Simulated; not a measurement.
# H_i (bond centre, by Br) in KBr (Fm-3m), charge 0

Aim: the structure, spin and electronic states of H_i (bond centre, by Br) in KBr (Fm-3m) with charge 0. The model is a cell of 54 host atoms with 1 H put in.

Calculated with an electronic-structure code; plane-wave PAW DFT, PBEsol; relaxation and single points of a defect supercell.

### 1. Set-up

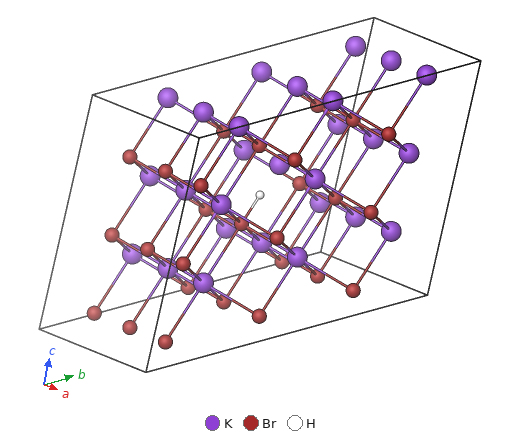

Start, viewed slightly off an axis; potassium purple, bromine red, hydrogen white.

The cell holds 55 atoms: 27 K, 27 Br and 1 H. Cell: a = 13.895 Å, b = 13.895 Å, c = 13.895 Å, α = 60.0°, β = 60.0°, γ = 60.0°. It derives from KBr (space group Fm-3m). Nearest the centre at fractional (0.419, 0.581, 0.581): H55 at 0.00 Å, Br28 at 1.59 Å, K35 at 1.68 Å, K51 at 3.64 Å, K47 at 3.64 Å, K29 at 3.64 Å, K33 at 3.64 Å, Br16 at 3.68 Å.

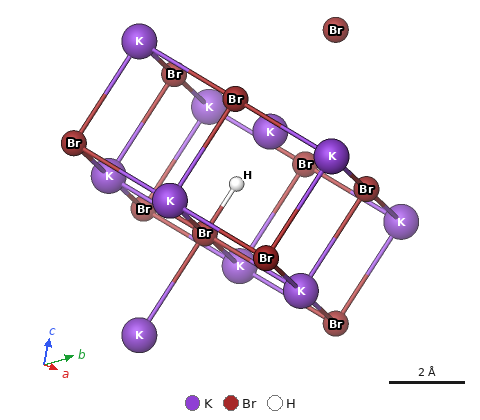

The atoms within 5 Å of the centre. Bonds to atoms that aren't drawn are left out.

Screening for the image-charge correction: ε∞ = 2.62, ε0 = 5.31, from a response run on this crystal (DFPT, PBEsol) at that run's own cell.

The cell's shortest repeat is 13.9 Å.

Spin is on, and the cell's moment is fixed at 1 μB.

### 2. Geometry, PBEsol

Each atom starts 0.05 Å or so off its site in a random direction: a symmetric start keeps its symmetry, and would miss off-centre moves and Jahn–Teller distortions. Forces are taken at one point at (¼, ¼, ¼). The electron count is odd, so at least one spin is unpaired; this run locks the moment at 1 μB.

Contents of q0_M1.relax/input.yaml:

```yaml
crystal:
  lattice:
    - [0.0, 9.82489774, 9.82489774]
    - [9.82489774, 0.0, 9.82489774]
    - [9.82489774, 9.82489774, 0.0]
  atoms:
    - { symbol: K, position: [0.0, 0.0, 0.0] }
    - { symbol: Br, position: [0.16666667, 0.16666667, 0.16666667] }
    - { symbol: K, position: [0.0, 0.0, 0.33333333] }
    - { symbol: Br, position: [0.16666667, 0.16666667, 0.5] }
    - { symbol: K, position: [0.0, 0.0, 0.66666667] }
    - { symbol: Br, position: [0.16666667, 0.16666667, 0.83333333] }
    - { symbol: K, position: [0.0, 0.33333333, 0.0] }
    - { symbol: Br, position: [0.16666667, 0.5, 0.16666667] }
    - { symbol: K, position: [0.0, 0.33333333, 0.33333333] }
    - { symbol: Br, position: [0.16666667, 0.5, 0.5] }
    - { symbol: K, position: [0.0, 0.33333333, 0.66666667] }
    - { symbol: Br, position: [0.16666667, 0.5, 0.83333333] }
    - { symbol: K, position: [0.0, 0.66666667, 0.0] }
    - { symbol: Br, position: [0.16666667, 0.83333333, 0.16666667] }
    - { symbol: K, position: [0.0, 0.66666667, 0.33333333] }
    - { symbol: Br, position: [0.16666667, 0.83333333, 0.5] }
    - { symbol: K, position: [0.0, 0.66666667, 0.66666667] }
    - { symbol: Br, position: [0.16666667, 0.83333333, 0.83333333] }
    - { symbol: K, position: [0.33333333, 0.0, 0.0] }
    - { symbol: Br, position: [0.5, 0.16666667, 0.16666667] }
    - { symbol: K, position: [0.33333333, 0.0, 0.33333333] }
    - { symbol: Br, position: [0.5, 0.16666667, 0.5] }
    - { symbol: K, position: [0.33333333, 0.0, 0.66666667] }
    - { symbol: Br, position: [0.5, 0.16666667, 0.83333333] }
    - { symbol: K, position: [0.33333333, 0.33333333, 0.0] }
    - { symbol: Br, position: [0.5, 0.5, 0.16666667] }
    - { symbol: K, position: [0.33333333, 0.33333333, 0.33333333] }
    - { symbol: Br, position: [0.5, 0.5, 0.5] }
    - { symbol: K, position: [0.33333333, 0.33333333, 0.66666667] }
    - { symbol: Br, position: [0.5, 0.5, 0.83333333] }
    - { symbol: K, position: [0.33333333, 0.66666667, 0.0] }
    - { symbol: Br, position: [0.5, 0.83333333, 0.16666667] }
    - { symbol: K, position: [0.33333333, 0.66666667, 0.33333333] }
    - { symbol: Br, position: [0.5, 0.83333333, 0.5] }
    - { symbol: K, position: [0.33333333, 0.66666667, 0.66666667] }
    - { symbol: Br, position: [0.5, 0.83333333, 0.83333333] }
    - { symbol: K, position: [0.66666667, 0.0, 0.0] }
    - { symbol: Br, position: [0.83333333, 0.16666667, 0.16666667] }
    - { symbol: K, position: [0.66666667, 0.0, 0.33333333] }
    - { symbol: Br, position: [0.83333333, 0.16666667, 0.5] }
    - { symbol: K, position: [0.66666667, 0.0, 0.66666667] }
    - { symbol: Br, position: [0.83333333, 0.16666667, 0.83333333] }
    - { symbol: K, position: [0.66666667, 0.33333333, 0.0] }
    - { symbol: Br, position: [0.83333333, 0.5, 0.16666667] }
    - { symbol: K, position: [0.66666667, 0.33333333, 0.33333333] }
    - { symbol: Br, position: [0.83333333, 0.5, 0.5] }
    - { symbol: K, position: [0.66666667, 0.33333333, 0.66666667] }
    - { symbol: Br, position: [0.83333333, 0.5, 0.83333333] }
    - { symbol: K, position: [0.66666667, 0.66666667, 0.0] }
    - { symbol: Br, position: [0.83333333, 0.83333333, 0.16666667] }
    - { symbol: K, position: [0.66666667, 0.66666667, 0.33333333] }
    - { symbol: Br, position: [0.83333333, 0.83333333, 0.5] }
    - { symbol: K, position: [0.66666667, 0.66666667, 0.66666667] }
    - { symbol: Br, position: [0.83333333, 0.83333333, 0.83333333] }
    - { symbol: H, position: [0.419058, 0.580942, 0.580942] }
  host:
    repeats: [3, 3, 3]
    atoms:
      - { symbol: K, position: [0.0, 0.0, 0.0] }
      - { symbol: Br, position: [0.5, 0.5, 0.5] }
basis:
  ecutwfc: 420
  xc_grid: 2
hamiltonian:
  xc: pbesol
  pseudopotentials: { kind: paw, paw: { folder: soft_1 }, xc_functional: pbe }
kpoints:
  mp_grid: { grid: [1, 1, 1], shift: [0.25, 0.25, 0.25] }
magnetization:
  spin_polarized: true
  initial_magnetization: 1
  spin_locking: { lock_magnetization: hard }
scf:
  occupations: { method: fixed }
  max_iter: 100
output:
  forces: true
  charged_corrections:
    epsilon: 2.62
    static_epsilon: 5.31
    defect_position: [0.419058, 0.580942, 0.580942]
relax:
  f_tol: 0.02
  max_steps: 80
  random_displacement: { amplitude: 0.05, seed: 311 }
checkpoint:
  write: "../q0_M1.relax.run"
  compress: false
  write_wavefunctions: true
  write_every: 100000
```

Run with:

```
> dft run input.yaml --threads 8 --pin off --max-ram 15073MiB --backend cpu --events-out ev --progress --plain --runs-dir out
```

Numbers of over 12 decimals in the logs are rounded to 6 here.

The log of the run:

```text
[... repeated set-up lines and file paths are left out, and long positions are rounded to six places ...]
Engine: dft, aarch64-unknown-linux-gnu
Pseudopotentials: kind: paw
Pseudopotential: K, paw, valence charge 9, recommended cutoff 420 eV (normal), soft_1/K.paw
Pseudopotential: Br, paw, valence charge 7, recommended cutoff 420 eV (normal), soft_1/Br.paw
Pseudopotential: H, paw, valence charge 1, recommended cutoff 420 eV (normal), soft_1/H.paw
Functional definition: PBEsol
  exchange = pbesol_x
  correlation = pbesol_c
Crystal: 55 atoms, lattice volume = 1896.768 Å³
Basis set: ecut = 420 eV, 37117 PW (Γ), exchange–correlation on 192×192×192 points (8 copies of the dense FFT grid, shifted against one another)
Bands: 272, of which v1, the nominal top of the filled ones, is band 217 counted from 1 (216 counted from 0)
Symmetry: 1 space group operations
k-points: 1
Non-local potential: K, projectors of the file, l = 0: 3, l = 1: 2, l = 2: 2
Non-local potential: Br, projectors of the file, l = 0: 2, l = 1: 2, l = 2: 2
Non-local potential: H, projectors of the file, l = 0: 2, l = 1: 1
PAW form: soft (Blöchl's): semilocal exchange-correlation on the pseudo side does not see the compensation charge
PAW frozen core: K, regenerated for the run's functional, and the local potential with it (the file was generated under x = pbe(κ = 0.804, μ = 0.219515), c = pbe(β = 0.066725))
PAW frozen core: Br, regenerated for the run's functional, and the local potential with it (the file was generated under x = pbe(κ = 0.804, μ = 0.219515), c = pbe(β = 0.066725))
PAW one-centre angular grid: K, 110 points (default); XC on 64 Gauss nodes
PAW one-centre angular grid: Br, 110 points (default); XC on 64 Gauss nodes
PAW one-centre angular grid: H, 110 points (default); XC on 64 Gauss nodes
Initial density: superposition of atomic densities (chi_scale 0.1, normalization cell, long waves kept (reshape's long-wave potential 0.02 eV rms))
Starting moments: Σ|m| = 1 μB on 55 of 55 sites
Initial wavefunctions: pseudopotential atomic-orbital guess
Functional: x = pbesol(κ = 0.804, μ = 0.123457), c = pbesol(β = 0.046)
SCF iter   1: F=—  HF=-114941.559716 eV  |F-HF|=—  |Δ(HF+E_count)|=         —  Δρ=1.85e-2 (↑1.80e-2 ↓1.85e-2)  dr2=4.41e1  dr2_m=1.12e-2  M=1.000 μB ∫|m|=1.001 μB  β_m=0.30  ethr=3.10e-3  ⟨swp⟩=5.0  Hψ=1570  notcnv=0  defer=106
preconditioner: auto → Resta (q_TF=auto, 2.133 Å⁻¹)  ε∞=3.5  [insulator: Δε(μ)=0.436 eV  Ē_g=6.862 eV  n_scr=330 (ndim 8)  ℏωp=10.9 eV  f_vac=0.000  ε∞_Penn≈3.5]
spin=Collinear: Resta preconditioning applied to the charge; magnetization (m = ρ↑ − ρ↓) channel mixes plain (no charge-response kernel on spin).
SCF iter   2: F=—  HF=-114930.194562 eV  |F-HF|=—  |Δ(HF+E_count)|=    1.14e1  Δρ=1.11e-2 (↑1.10e-2 ↓1.11e-2)  dr2=1.73e1  dr2_m=5.06e-2  M=1.000 μB ∫|m|=1.004 μB  β_m=0.53  ethr=3.10e-3  ⟨swp⟩=4.0  Hψ=970  notcnv=0  defer=106
SCF iter   3: F=—  HF=-114922.937887 eV  |F-HF|=—  |Δ(HF+E_count)|=    7.26e0  Δρ=2.99e-3 (↑2.99e-3 ↓2.87e-3)  dr2=1.06e0  dr2_m=3.64e-3  M=1.000 μB ∫|m|=1.031 μB  β_m=0.64  ethr=3.10e-3  ⟨swp⟩=3.5  Hψ=892  notcnv=0  defer=107
SCF iter   4: F=—  HF=-114922.815499 eV  |F-HF|=—  |Δ(HF+E_count)|=   1.22e-1  Δρ=2.02e-3 (↑2.02e-3 ↓1.43e-3)  dr2=2.89e-1  dr2_m=1.12e-2  M=1.000 μB ∫|m|=1.042 μB  β_m=0.78  ethr=2.44e-4  ⟨swp⟩=4.0  Hψ=753  notcnv=0  defer=108
SCF iter   5: F=—  HF=-114922.870124 eV  |F-HF|=—  |Δ(HF+E_count)|=   5.46e-2  Δρ=6.23e-4 (↑6.23e-4 ↓3.35e-4)  dr2=3.70e-2  dr2_m=1.38e-3  M=1.000 μB ∫|m|=1.049 μB  β_m=0.86  ethr=6.66e-5  ⟨swp⟩=4.0  Hψ=832  notcnv=0  defer=107
SCF iter   6: F=—  HF=-114922.877554 eV  |F-HF|=—  |Δ(HF+E_count)|=   7.43e-3  Δρ=2.69e-4 (↑2.69e-4 ↓1.17e-4)  dr2=7.64e-3  dr2_m=2.23e-4  M=1.000 μB ∫|m|=1.046 μB  β_m=0.93  ethr=8.55e-6  ⟨swp⟩=4.0  Hψ=900  notcnv=0  defer=107
SCF iter   7: F=—  HF=-114922.879095 eV  |F-HF|=—  |Δ(HF+E_count)|=   1.54e-3  Δρ=4.07e-5 (↑4.07e-5 ↓3.36e-5)  dr2=2.47e-4  dr2_m=1.61e-6  M=1.000 μB ∫|m|=1.046 μB  β_m=0.96  ethr=1.76e-6  ⟨swp⟩=4.0  Hψ=901  notcnv=0  defer=107
SCF iter   8: F=—  HF=-114922.879246 eV  |F-HF|=—  |Δ(HF+E_count)|=   1.51e-4  Δρ=1.29e-5 (↑1.29e-5 ↓1.10e-5)  dr2=1.37e-5  dr2_m=3.78e-7  M=1.000 μB ∫|m|=1.046 μB  β_m=0.97  ethr=5.71e-8  ⟨swp⟩=3.0  Hψ=823  notcnv=0  defer=107
SCF iter   9: F=-114922.879257 eV  HF=-114922.879256 eV  |F-HF|=3.22e-7  |Δ(HF+E_count)|=   1.01e-5  Δρ=3.07e-6 (↑3.07e-6 ↓2.84e-6)  dr2=1.01e-6  dr2_m=1.21e-8  M=1.000 μB ∫|m|=1.046 μB  ethr=2.31e-9  ⟨swp⟩=4.5  Hψ=1687  notcnv=0
SCF 1 converged in 9 iterations: F = -114922.879257 eV  dr2 = 1.01e-6
  greatest PAW one-centre occupation: 0.988 electrons in one spin orbital (limit 2), on the K atom at site 34 (counted from 0), in its partial waves of l = 0
relax step   1: F+E_penalty+E_count = -114922.87925671 eV  Δ(F+E_penalty+E_count) = +0.000e0 eV  max|allowed force component| = 4.535e0 eV/Å  Δτ_max = 0.0000 Å  (9 SCF iters, dr2 threshold 1.00e-5 eV, accepted)
[... the SCF cycles and remarks between the steps are left out from here to the last step ...]
relax step   2: F+E_penalty+E_count = -114923.92785338 eV  Δ(F+E_penalty+E_count) = -1.049e0 eV  max|allowed force component| = 2.345e0 eV/Å  Δτ_max = 0.1949 Å  (5 SCF iters, dr2 threshold 1.00e-4 eV, accepted)
relax step   3: F+E_penalty+E_count = -114924.57287510 eV  Δ(F+E_penalty+E_count) = -6.450e-1 eV  max|allowed force component| = 1.028e0 eV/Å  Δτ_max = 0.1996 Å  (5 SCF iters, dr2 threshold 1.00e-4 eV, accepted)
relax step   4: F+E_penalty+E_count = -114924.82385258 eV  Δ(F+E_penalty+E_count) = -2.510e-1 eV  max|allowed force component| = 2.134e-1 eV/Å  Δτ_max = 0.1983 Å  (5 SCF iters, dr2 threshold 1.00e-4 eV, accepted)
relax step   5: F+E_penalty+E_count = -114924.90420105 eV  Δ(F+E_penalty+E_count) = -8.035e-2 eV  max|allowed force component| = 1.519e-1 eV/Å  Δτ_max = 0.2000 Å  (7 SCF iters, dr2 threshold 2.85e-6 eV, accepted)
relax step   6: F+E_penalty+E_count = -114924.95503993 eV  Δ(F+E_penalty+E_count) = -5.084e-2 eV  max|allowed force component| = 1.712e-1 eV/Å  Δτ_max = 0.1956 Å  (7 SCF iters, dr2 threshold 1.44e-6 eV, accepted)
relax step   7: F+E_penalty+E_count = -114925.00255382 eV  Δ(F+E_penalty+E_count) = -4.751e-2 eV  max|allowed force component| = 1.512e-1 eV/Å  Δτ_max = 0.2000 Å  (6 SCF iters, dr2 threshold 1.49e-5 eV, accepted)
relax step   8: F+E_penalty+E_count = -114925.05417641 eV  Δ(F+E_penalty+E_count) = -5.162e-2 eV  max|allowed force component| = 1.573e-1 eV/Å  Δτ_max = 0.1951 Å  (6 SCF iters, dr2 threshold 1.78e-5 eV, accepted)
relax step   9: F+E_penalty+E_count = -114925.10887571 eV  Δ(F+E_penalty+E_count) = -5.470e-2 eV  max|allowed force component| = 1.590e-1 eV/Å  Δτ_max = 0.1952 Å  (6 SCF iters, dr2 threshold 1.93e-5 eV, accepted)
relax step  10: F+E_penalty+E_count = -114925.16529742 eV  Δ(F+E_penalty+E_count) = -5.642e-2 eV  max|allowed force component| = 1.291e-1 eV/Å  Δτ_max = 0.1952 Å  (6 SCF iters, dr2 threshold 2.53e-5 eV, accepted)
relax step  11: F+E_penalty+E_count = -114925.21718508 eV  Δ(F+E_penalty+E_count) = -5.189e-2 eV  max|allowed force component| = 9.703e-2 eV/Å  Δτ_max = 0.1952 Å  (6 SCF iters, dr2 threshold 1.10e-5 eV, accepted)
relax step  12: F+E_penalty+E_count = -114925.25632505 eV  Δ(F+E_penalty+E_count) = -3.914e-2 eV  max|allowed force component| = 6.904e-2 eV/Å  Δτ_max = 0.1956 Å  (6 SCF iters, dr2 threshold 5.32e-6 eV, accepted)
relax step  13: F+E_penalty+E_count = -114925.27178053 eV  Δ(F+E_penalty+E_count) = -1.546e-2 eV  max|allowed force component| = 6.201e-2 eV/Å  Δτ_max = 0.2000 Å  (6 SCF iters, dr2 threshold 2.41e-6 eV, accepted)
relax step  14: F+E_penalty+E_count = -114925.27766368 eV  Δ(F+E_penalty+E_count) = -5.883e-3 eV  max|allowed force component| = 8.099e-2 eV/Å  Δτ_max = 0.1937 Å  (6 SCF iters, dr2 threshold 1.95e-6 eV, accepted)
relax step  15: F+E_penalty+E_count = -114925.28815126 eV  Δ(F+E_penalty+E_count) = -1.049e-2 eV  max|allowed force component| = 1.334e-2 eV/Å  Δτ_max = 0.2000 Å  (6 SCF iters, dr2 threshold 5.29e-6 eV, accepted)
relax step  16: F+E_penalty+E_count = -114925.28815144 eV  Δ(F+E_penalty+E_count) = -1.767e-7 eV  max|allowed force component| = 1.336e-2 eV/Å  Δτ_max = 0.0000 Å  (4 SCF iters, accepted)
relax step  17: F+E_penalty+E_count = -114925.29012985 eV  Δ(F+E_penalty+E_count) = -1.978e-3 eV  max|allowed force component| = 1.741e-2 eV/Å  Δτ_max = 0.1952 Å  (8 SCF iters, accepted)
relax step  18: F+E_penalty+E_count = -114925.29091562 eV  Δ(F+E_penalty+E_count) = -7.858e-4 eV  max|allowed force component| = 4.401e-3 eV/Å  Δτ_max = 0.0281 Å  (7 SCF iters, accepted)
SCF iter   1: F=—  HF=-114925.285660 eV  |F-HF|=—  |Δ(HF+E_count)|=         —  Δρ=3.01e-4 (↑3.01e-4 ↓2.55e-4)  dr2=1.07e-3  dr2_m=1.20e-3  M=1.000 μB ∫|m|=1.055 μB  β_m=0.30  ethr=4.10e-6  ⟨swp⟩=5.0  Hψ=944  notcnv=0  defer=107
SCF iter   2: F=—  HF=-114925.288250 eV  |F-HF|=—  |Δ(HF+E_count)|=   2.59e-3  Δρ=2.20e-4 (↑2.20e-4 ↓1.79e-4)  dr2=3.94e-4  dr2_m=6.43e-4  M=1.000 μB ∫|m|=1.054 μB  β_m=0.62  ethr=2.46e-7  ⟨swp⟩=2.0  Hψ=745  notcnv=0  defer=107
SCF iter   3: F=—  HF=-114925.291420 eV  |F-HF|=—  |Δ(HF+E_count)|=   3.17e-3  Δρ=3.56e-5 (↑3.56e-5 ↓2.56e-5)  dr2=1.45e-5  dr2_m=1.27e-5  M=1.000 μB ∫|m|=1.054 μB  β_m=0.73  ethr=9.09e-8  ⟨swp⟩=3.0  Hψ=1000  notcnv=0  defer=97
SCF iter   4: F=—  HF=-114925.291003 eV  |F-HF|=—  |Δ(HF+E_count)|=   4.17e-4  Δρ=8.46e-6 (↑8.46e-6 ↓7.11e-6)  dr2=2.60e-6  dr2_m=5.34e-7  M=1.000 μB ∫|m|=1.054 μB  β_m=0.69  ethr=3.35e-9  ⟨swp⟩=3.0  Hψ=921  notcnv=0  defer=94
SCF iter   5: F=—  HF=-114925.291005 eV  |F-HF|=—  |Δ(HF+E_count)|=   1.23e-6  Δρ=2.10e-6 (↑2.10e-6 ↓1.99e-6)  dr2=1.89e-7  dr2_m=3.74e-8  M=1.000 μB ∫|m|=1.054 μB  β_m=0.84  ethr=6.00e-10  ⟨swp⟩=3.0  Hψ=835  notcnv=0  defer=94
SCF iter   6: F=-114925.291005 eV  HF=-114925.291005 eV  |F-HF|=6.42e-9  |Δ(HF+E_count)|=   1.43e-7  Δρ=4.67e-7 (↑4.67e-7 ↓4.39e-7)  dr2=1.62e-8  dr2_m=8.57e-10  M=1.000 μB ∫|m|=1.054 μB  ethr=2.31e-11  ⟨swp⟩=4.0  Hψ=1455  notcnv=0
SCF 19 converged in 6 iterations: F = -114925.291005 eV  dr2 = 1.62e-8
relax step  19: F+E_penalty+E_count = -114925.29100471 eV  Δ(F+E_penalty+E_count) = -8.909e-5 eV  max|allowed force component| = 2.629e-3 eV/Å  Δτ_max = 0.0302 Å  (6 SCF iters, accepted)
NSCF: frozen V_eff on 1 k-points
the band table was solved once a step of the walk had ended and its energy, with any forces and stress, was formed, with the checks that follow a solve (2675 applications of the Hamiltonian). They found nothing against the state; [...]
SCF converged after 6 iterations
Stability checked in part: among states of this total moment the steps that led to this state did not find it unstable. No probe was made; neither looks for a lower state of another moment (fixed_total_moment; see scf.lower_state_search)
Magnetization: 1.0000 μB (217.0000 up, 216.0000 down)
Absolute magnetization: 1.0514 μB (∫|ρ↑−ρ↓|, with the PAW one-centre terms)
Spin contamination: 0.0027 ħ² per cell (⟨S²⟩ above its minimum at these occupations)
Per-site moments (μB) at R_I (Å): [(9.468592346532902e-7, 1.350484), (4.3827182667930436e-5, 1.348807), (1.7399476502881658e-6, 1.350269), [... 52 left out ...]
Free energy (F): -114925.291005 eV
Harris-Foulkes:  -114925.291005 eV  (|F-HF|=6.42e-9)
Internal energy: -114925.291005 eV  (E = F + TS)
E sigma→0 (E₀):  -114925.291005 eV
Fermi energy:    2.074177 (↑ 2.074177, ↓ 1.127126) eV
--- Per-component energies (eV) ---
  E_band       = -3540.976277
  E_kinetic    = 10463.433880
  E_local      = -21848.541241  (includes V_loc(G=0)·N_el)
  E_nonlocal   = 1766.475107
  E_hartree    = 7220.024980
  E_xc         = -8900.541648
  E_vxc        = -7411.295758  (∫ρ·V_xc dr)
  E_paw        = -81836.055739  (= ΣΔE_a)
  E_vpaw       = -951.097447  (= ΣTr[D̂ρ^β])
  E_aug_tail   = -0.000876  (compensation charges beyond the density's cutoff)
  E_ewald      = -21795.489686
  E_core_change = 5.404217  (= ΣΔE_core)
  E_smearing   = -0.000000  (= −TS)
  E_closure    = 0.000000  (closes the sum)
  Σ components = -114925.291005   (vs F -114925.291005, Δ=0.00e0)
--- Forces (eV/Å), atoms counted from 1 ---
  atom   1  K      0.00012325     0.00017085     0.00003861
  atom   2  Br     0.00024191     0.00024397     0.00024175
  [... 13 atoms left out ...]
  atom  16  Br    -0.00023932     0.00031917     0.00010298
  [... 11 atoms left out ...]
  atom  28  Br     0.00262914     0.00166210     0.00182783
  atom  29  K     -0.00017572    -0.00016339    -0.00182564
  atom  30  Br    -0.00029491    -0.00043216     0.00022408
  [... 2 atoms left out ...]
  atom  33  K     -0.00005978    -0.00172057    -0.00013819
  atom  34  Br    -0.00050314     0.00029201    -0.00042378
  atom  35  K      0.00036874    -0.00091129    -0.00057537
  [... 11 atoms left out ...]
  atom  47  K     -0.00094440     0.00102053    -0.00068109
  [... 3 atoms left out ...]
  atom  51  K     -0.00038240    -0.00059996     0.00081072
  [... 3 atoms left out ...]
  atom  55  H     -0.00062795    -0.00072313    -0.00092381
  max |Σ_I F_I| component: 3.31e-5 eV/Å
--- Band table (eV) ---
  k-point 0 ↑: bands = ["-26.4082", "-26.4055", "-26.4044", "-26.4043", [... 264 left out ...] "9.1431", "9.1708", "9.1709", "9.1859"]
  k-point 0 ↓: bands = ["-26.4080", "-26.4054", "-26.4042", "-26.4041", [... 264 left out ...] "9.1538", "9.1834", "9.1835", "9.1894"]
--- Relaxed structure (19 steps of the walk, 19 accepted, 0 SCFs on fresh bases) ---
  F+E_penalty+E_count = -114925.29100471 eV   max|allowed force component| = 2.629e-3 eV/Å
  atoms:
    - { symbol: K, position: [-0.003034, -3.549035148778853e-5, -0.000632] }
    - { symbol: Br, position: [0.163564, 0.166571, 0.165982] }
    [... 13 atoms left out ...]
    - { symbol: Br, position: [0.163857, 0.833349, 0.499457] }
    [... 11 atoms left out ...]
    - { symbol: Br, position: [0.496244, 0.499172, 0.498589] }
    - { symbol: K, position: [0.329998, 0.333002, 0.666523] }
    - { symbol: Br, position: [0.496329, 0.499312, 0.835116] }
    [... 2 atoms left out ...]
    - { symbol: K, position: [0.329990, 0.667109, 0.332411] }
    - { symbol: Br, position: [0.496329, 0.835685, 0.498732] }
    - { symbol: K, position: [0.331280, 0.666406, 0.665851] }
    [... 11 atoms left out ...]
    - { symbol: K, position: [0.663399, 0.334258, 0.665848] }
    [... 3 atoms left out ...]
    - { symbol: K, position: [0.663426, 0.666422, 0.333628] }
    [... 3 atoms left out ...]
    - { symbol: H, position: [0.580877, 0.583812, 0.583078] }
```

The job ended after 5.8 min (8 threads of Arm Neoverse V2, shared host; peak memory 5.2 GiB; 45 min of CPU time).

(Continued in part 2 of 3.)

[Logs are printed without paths, hosts, clocks, repeated set-up lines and the standing remarks that a program may print on its own settings, such as how far it seeks lower states.]

[Hosts, paths, dates, database ids (printed as entryN), source tags and the programs' standing remarks are cut or masked in the printed files.]

[A defect's name tells the site on which it was built; relaxed atoms can leave that site.]

[For some hosts the program warned that the k-mesh of the response run may be too coarse for force constants and the static dielectric constant; such warnings are not shown here.]
